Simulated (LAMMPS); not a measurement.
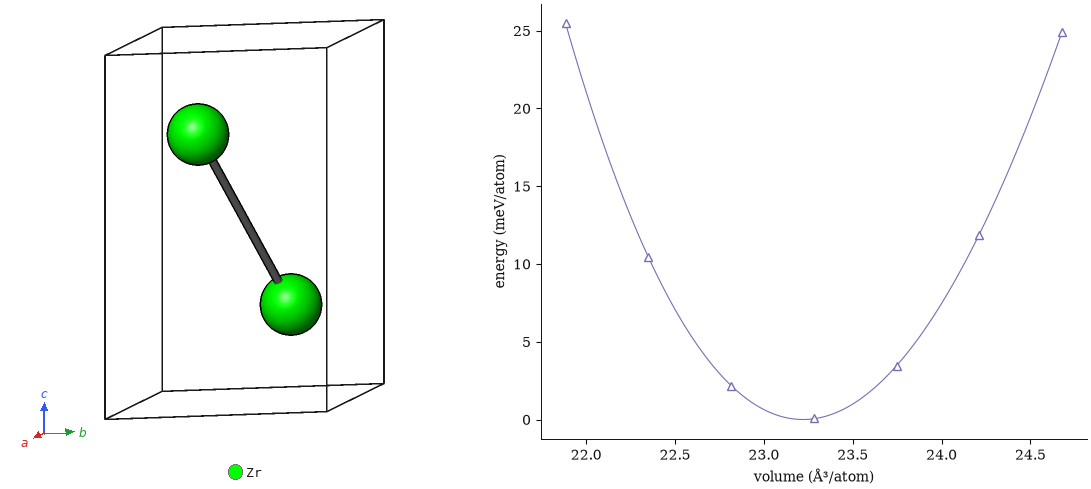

The figure shows the energy against volume for Zr, space group P6_3/mmc (No. 194). The conventional cell is drawn beside the plot.

The given structure:
```cif
data_structure
_symmetry_space_group_name_H-M 'P 1'
_symmetry_Int_Tables_number 1
_cell_length_a 3.2320
_cell_length_b 3.2320
_cell_length_c 5.1470
_cell_angle_alpha 90.000
_cell_angle_beta 90.000
_cell_angle_gamma 120.000
_cell_volume 46.56
loop_
_atom_site_label
_atom_site_type_symbol
_atom_site_fract_x
_atom_site_fract_y
_atom_site_fract_z
_atom_site_occupancy
Zr1 Zr 0.66667 0.33333 0.75000 1
Zr2 Zr 0.33333 0.66667 0.25000 1
```

How it was computed, with LAMMPS 22 Jul 2025 update 4: interatomic potential or force field; energies at scaled volumes of the given cell, shape and fractions fixed unless a setting frees them, counted from the fit's minimum, third-order Birch-Murnaghan fit.

```
   setting              value
    method                EAM
potentials  Zhou04_create_eam
```

From this curve and the settings, what does the calculation give for the pressure at the same points?

The pressure falls from 6.39 GPa at volume 21.88 Å³/atom to −5.23 GPa at 24.68 Å³/atom, and changes sign near 23.23 Å³/atom.

| volume (Å³/atom) | pressure (GPa) |
| --- | --- |
| 21.88 | 6.39 |
| 22.35 | 3.98 |
| 22.82 | 1.77 |
| 23.28 | −0.22 |
| 23.75 | −2.06 |
| 24.21 | −3.72 |
| 24.68 | −5.23 |

Limits of the calculation: shape and atomic fractions are frozen while scaling, which makes layered, chain and framework solids too stiff.

The LAMMPS run behind this took 0.11 s of wall time on one thread of Arm Neoverse V2. The host was shared with other jobs.
